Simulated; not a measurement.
**Single-point calculation of TiOsP**

- system: TiOsP (P-62m, 9 atoms in the cell)
- method: DFT PBE, scalar-relativistic, plane waves, PAW, no spin polarisation

The structure derives from a Materials Project entry. Figures and captions count atoms from 1; the log counts them from 0 in places.

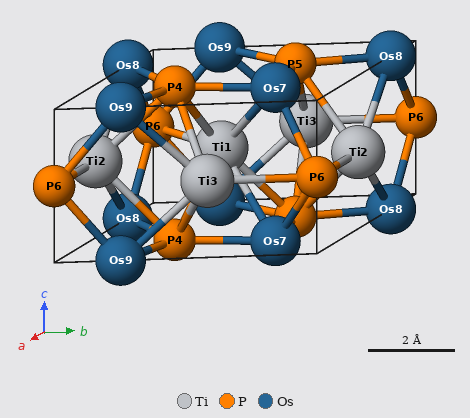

**Figure 1.** The input geometry (ball-and-stick view of the cell of the calculation, seen slightly off an axis; atoms are numbered from 1 in the order of the input). An atom can appear more than once, as a periodic image.

**The input**
```yaml
crystal:
  lattice:
    - [6.2322510196, 0.0, 0.0]
    - [-3.1161255098, 5.3972877057, 0.0]
    - [0.0, 0.0, 3.70937449]
  atoms:
    - { symbol: Ti, position: [0.41699242, 0.41699242, 0.5] }
    - { symbol: Ti, position: [0.58300758, 0.0, 0.5] }
    - { symbol: Ti, position: [0.0, 0.58300758, 0.5] }
    - { symbol: P, position: [0.66666667, 0.33333333, 0.0] }
    - { symbol: P, position: [0.33333333, 0.66666667, 0.0] }
    - { symbol: P, position: [0.0, 0.0, 0.5] }
    - { symbol: Os, position: [0.74674223, 0.74674223, 0.0] }
    - { symbol: Os, position: [0.25325777, 0.0, 0.0] }
    - { symbol: Os, position: [0.0, 0.25325777, 0.0] }
basis:
  ecutwfc: 420
  fft_grid_basis: typed
kpoints:
  mp_grid: { grid: [6, 6, 10] }
hamiltonian:
  xc: pbe
  pseudopotentials: { kind: paw }
scf:
  occupations: { method: gaussian, width: 0.05 }
  n_extra_bands: 9
output:
  forces: true
  stress: false
  eigenvalues: true
  bader: false
  write_density: false
  volumetric_format: npy
  band_densities:
    - { e_range: [-0.25, 0.25] }
    - { e_range: [-1.2, 0.0] }
    - { e_range: [0.0, 1.2] }
    - { e_range: [-8.73, -5.81] }
    - { e_range: [-5.81, -2.9] }
    - { e_range: [-13.92, -11.51] }
  dos:
    e_range: [-30, 8]
    de: 0.02
    method: { smearing: { sigma: 0.03, scheme: gaussian } }
    projected: { site_lists: { Os: [Os], P: [P], Ti: [Ti] } }
checkpoint:
  read: start.run
  write: ck
  compress: false
  write_wavefunctions: false
  write_every: 100000
```

Hardware: 2 threads of Arm Neoverse N1, 98 GiB of memory available, shared host.

Launched with:
```bash
dft run input.yaml --threads 2 --pin off --max-ram 4096MiB --backend cpu --events-out ev --progress --plain --runs-dir out
```

**Output**
```
scf.n_extra_bands = 9 over 50 filled bands (N_el = 99.0): the run solves 59 bands
Engine: dft, aarch64-unknown-linux-gnu
Pseudopotentials: kind: paw
Pseudopotential: Ti, paw, valence charge 12, recommended cutoff 420 eV (normal), Ti.paw
Pseudopotential: P, paw, valence charge 5, recommended cutoff 420 eV (normal), P.paw
Pseudopotential: Os, paw, valence charge 16, recommended cutoff 420 eV (normal), Os.paw
Functional definition: PBE
  parameter kappa = 0.804
  parameter beta = 0.06672455060314922
  exchange = pbe_x(kappa = kappa, mu = beta*pi^2/3)
  correlation = pbe_c(beta = beta)
Crystal: 9 atoms, lattice volume = 124.773 Å³
Basis set: ecut = 420 eV, 2425 PW (Γ), exchange–correlation on 90×90×50 points (8 copies of the dense FFT grid, shifted against one another)
Bands: 59, of which v1, the nominal top of the filled ones, is band 50 counted from 1 (49 counted from 0)
Symmetry: 12 space group operations
Space group: P-62m (ITA 189), of the structure as read, at distance tolerance 5.0e-5 Å
k-points: 42 of 360 (time reversal used)
Non-local potential: Ti, projectors of the file, l = 0: 3, l = 1: 2, l = 2: 3, l = 3: 1
Non-local potential: P, projectors of the file, l = 0: 2, l = 1: 2, l = 2: 2
Non-local potential: Os, projectors of the file, l = 0: 3, l = 1: 2, l = 2: 2, l = 3: 1
PAW form: soft (Blöchl's): semilocal exchange-correlation on the pseudo side does not see the compensation charge
PAW one-centre angular grid: Ti, 590 points (default); XC on 64 Gauss nodes
PAW one-centre angular grid: P, 110 points (default); XC on 64 Gauss nodes
PAW one-centre angular grid: Os, 590 points (default); XC on 64 Gauss nodes
Initial density: read from a saved state, or passed on in memory by an earlier SCF of this step, an earlier step, the calling program or the single point that the run made first
Stability of the state it starts from, as read at its close in the unpolarized treatment: not read negative (Ritz values of 1 − χ₀K, real part plus size of imaginary part, from 1.0 to 1.2, by its mixing steps under the symmetry group of the SCF that read it)
Initial wavefunctions: pseudopotential atomic-orbital guess
Functional: x = pbe(κ = 0.804, μ = 0.2195149727645171), c = pbe(β = 0.06672455060314922)
iter 1 solved again at ethr=1.77e-7 eV; its pass at ethr=3.10e-3 eV (dr2=1.75e-4 eV) is discarded
SCF iter   1: F=—  HF=-43927.218306 eV  |F-HF|=—  |Δ(HF+E_count)|=         —  Δρ=2.12e-6  dr2=6.58e-9  ethr=1.77e-7  ⟨swp⟩=3.5  Hψ=14795  notcnv=0
eigensolver tolerance schedule: the retry pair's looser diagonalisation over-reported the residual by 26558.03 of it (diagonalisation noise at an unbounded share of the residual, at the tolerance the schedule requests for it); recorded, not acted on — ethr = c·dr2/N_el stays at c = 1.0e-1
preconditioner: auto → Kerker (q_TF=auto, 2.625 Å⁻¹)  [metal: Δε(μ)=0.004 eV  Ē_g=5.997 eV  σ=0.050 eV  W_gap=0.04  n_scr=32 (ndim 8)  ℏωp=23.7 eV  f_vac=0.000  D(μ)=9.21/eV (n_scr^D=112)]
SCF iter   2: F=—  HF=-43927.218319 eV  |F-HF|=—  |Δ(HF+E_count)|=   1.21e-5  Δρ=1.33e-6  dr2=2.56e-9  ethr=6.65e-12  ⟨swp⟩=8.5  Hψ=9385  notcnv=0
SCF iter   3: F=-43927.218319 eV  HF=-43927.218319 eV  |F-HF|=2.33e-10  |Δ(HF+E_count)|=  1.24e-10  Δρ=5.07e-7  dr2=4.57e-10  ethr=2.59e-12  ⟨swp⟩=1.2  Hψ=6305  notcnv=0
SCF 1 converged in 3 iterations: F = -43927.218319 eV  dr2 = 4.57e-10
  greatest PAW one-centre occupation: 1.000 electrons in one spin orbital (limit 2), on the Os atom at site 7 (counted from 0), in its partial waves of l = 0
NSCF: frozen V_eff on 42 k-points
SCF converged after 3 iterations
Free energy (F): -43927.218319 eV
Harris-Foulkes:  -43927.218319 eV  (|F-HF|=2.33e-10)
Internal energy: -43927.206800 eV  (E = F + TS)
E sigma→0 (E₀):  -43927.212559 eV
Entropy (-TS):   -0.011518 eV (-1.280 meV/atom)
Fermi energy:    18.579095 eV
--- Per-component energies (eV) ---
  E_band       = -681.228383
  E_kinetic    = 2745.174102
  E_local      = -5787.647815  (includes V_loc(G=0)·N_el)
  E_nonlocal   = 114.493090
  E_hartree    = 2415.396972
  E_xc         = -1290.414924
  E_vxc        = -1418.430475  (∫ρ·V_xc dr)
  E_paw        = -31887.449998  (= ΣΔE_a)
  E_vpaw       = -1165.610919  (= ΣTr[D̂ρ^β])
  E_aug_tail   = 0.000180  (compensation charges beyond the density's cutoff)
  E_ewald      = -10236.758407
  E_smearing   = -0.011518  (= −TS)
  E_closure    = 0.000000  (closes the sum)
  Σ components = -43927.218319   (vs F -43927.218319, Δ=0.00e0)
--- Forces (eV/Å), atoms counted from 1 ---
  atom   1  Ti    -0.01515756    -0.02625366     0.00000000
  atom   2  Ti     0.03031512     0.00000000     0.00000000
  atom   3  Ti    -0.01515756     0.02625366     0.00000000
  atom   4  P     -0.00000000    -0.00000000     0.00000000
  atom   5  P     -0.00000000    -0.00000000     0.00000000
  atom   6  P      0.00000000     0.00000000     0.00000000
  atom   7  Os     0.08618145     0.14927064     0.00000000
  atom   8  Os    -0.17236289     0.00000000     0.00000000
  atom   9  Os     0.08618145    -0.14927064     0.00000000
  max |Σ_I F_I| component: 2.78e-17 eV/Å
--- Band table (eV; the first three rows and the last of 42) ---
  k-point 0: bands = ["-67.4016", "-67.3786", "-67.3786", "-38.6408", "-38.6242", "-38.6242", "-27.2907", "-27.0526", "-27.0526", "-26.8715", "-26.8715", "-26.8358", "-26.7892", "-26.7398", "-26.7398", "-14.9883", "-14.9682", "-14.9506", "-14.9506", "-14.9273", "-14.9273", "-14.8562", "-14.8193", "-14.8193", "4.6862", "6.4758", "7.0342", "11.5580", "11.5580", "11.8081", "12.2497", "12.2497", "13.4000", "13.7075", "13.7075", "13.7386", "14.5646", "14.5646", "15.4516", "15.4516", "15.6349", "15.8857", "16.2340", "16.2340", "16.5320", "16.5320", "18.2496", "18.5748", "18.5748", "18.9973", "18.9973", "19.3695", "19.4337", "19.4868", "19.9630", "19.9630", "20.1928", "20.3118", "20.4104"]
  k-point 1: bands = ["-67.4015", "-67.3786", "-67.3786", "-38.6406", "-38.6240", "-38.6240", "-27.2904", "-27.0528", "-27.0528", "-26.8713", "-26.8713", "-26.8356", "-26.7909", "-26.7417", "-26.7417", "-14.9878", "-14.9730", "-14.9536", "-14.9536", "-14.9264", "-14.9264", "-14.8564", "-14.8191", "-14.8191", "4.7795", "6.4962", "7.0335", "11.6485", "11.6485", "11.7312", "12.3128", "12.3128", "13.3163", "13.6692", "13.6692", "13.6985", "14.5764", "14.5764", "15.2081", "15.2081", "15.3797", "15.9615", "16.2035", "16.2035", "16.8718", "16.8718", "18.3515", "18.5212", "18.5212", "18.9463", "19.0305", "19.0305", "19.5956", "19.6587", "19.9240", "19.9240", "20.3120", "20.3941", "20.3941"]
  k-point 2: bands = ["-67.4015", "-67.3785", "-67.3785", "-38.6403", "-38.6234", "-38.6234", "-27.2897", "-27.0531", "-27.0531", "-26.8708", "-26.8708", "-26.8352", "-26.7955", "-26.7467", "-26.7467", "-14.9866", "-14.9856", "-14.9614", "-14.9614", "-14.9241", "-14.9241", "-14.8570", "-14.8185", "-14.8185", "5.0446", "6.5406", "7.0315", "11.5386", "11.8896", "11.8896", "12.4716", "12.4716", "12.9879", "13.5405", "13.5405", "13.5967", "14.6554", "14.6554", "14.8981", "14.8981", "15.0949", "16.0284", "16.2156", "16.2156", "17.2462", "17.2462", "18.4891", "18.4963", "18.4963", "18.5019", "19.0723", "19.0723", "19.6949", "19.8031", "19.9086", "19.9086", "20.1510", "20.2949", "20.2949"]
  k-point 41: bands = ["-67.4013", "-67.3784", "-67.3784", "-38.6305", "-38.6305", "-38.6221", "-27.2859", "-27.0516", "-27.0516", "-26.8750", "-26.8750", "-26.8299", "-26.8106", "-26.7583", "-26.7583", "-14.9974", "-14.9974", "-14.9859", "-14.9336", "-14.9336", "-14.8963", "-14.8543", "-14.8543", "-14.8407", "6.2463", "6.7584", "6.7584", "9.8714", "11.9181", "11.9181", "12.6338", "12.6338", "12.6568", "13.5470", "13.5470", "13.8460", "15.5249", "15.6271", "15.6568", "15.7467", "15.7467", "15.8871", "15.8871", "16.5069", "16.5069", "17.0714", "17.2306", "17.2306", "17.5552", "17.5552", "19.1604", "19.4175", "19.6950", "19.6950", "20.4141", "20.4769", "20.4769", "20.5271", "20.7274"]
--- Band densities, each state counted as filled ---
  window                                       electrons  max residual (eV)  cut levels
  e_range: [-0.25, 0.25]                        3.111111             8.6e-5           0
  e_range: [-1.2, 0]                            6.161111             1.8e-6           0
  e_range: [0, 1.2]                             8.205556             1.1e-6           0
  e_range: [-8.73, -5.81]                       9.316667             2.2e-6           0
  e_range: [-5.81, -2.9]                       16.927778             2.2e-6           0
  e_range: [-13.92, -11.51]                     6.000000             1.6e-6           0
```

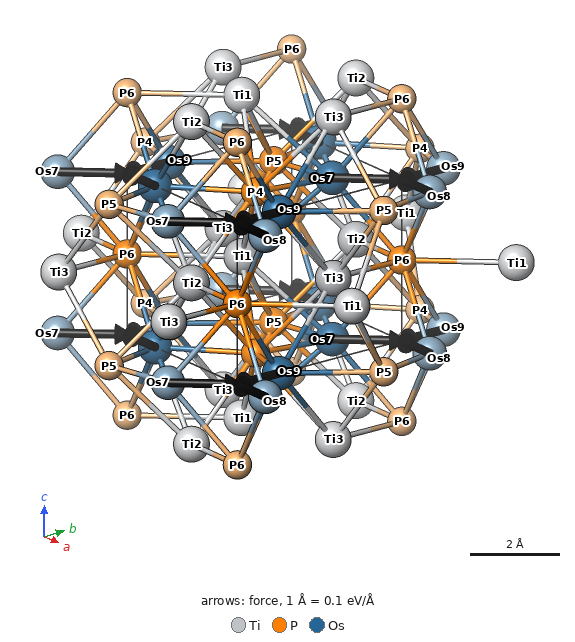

**Figure 2.** Forces on the atoms as black arrows (ball-and-stick view of the cell of the calculation, seen slightly off an axis; neighbours outside the cell are drawn fainter; atoms are numbered from 1 in the order of the input). The largest act on all 3 Os atoms (0.17 eV/Å). The geometry is not a stationary point of this energy.

**Results in brief**

```tsv
quantity	value
outcome	converged
space group (tolerance 0.01 Å)	P-62m (189)
electrons treated	99
free energy	−43927.2183 eV
Fermi energy	18.579 eV
gap on the k-point mesh	none (metallic)
largest force (length of the vector)	0.172 eV/Å
wall time	56 s (CPU time 1.9 min)
peak memory	0.59 GiB
```

**Remarks**

Spin–orbit coupling is left out, which matters for Os.
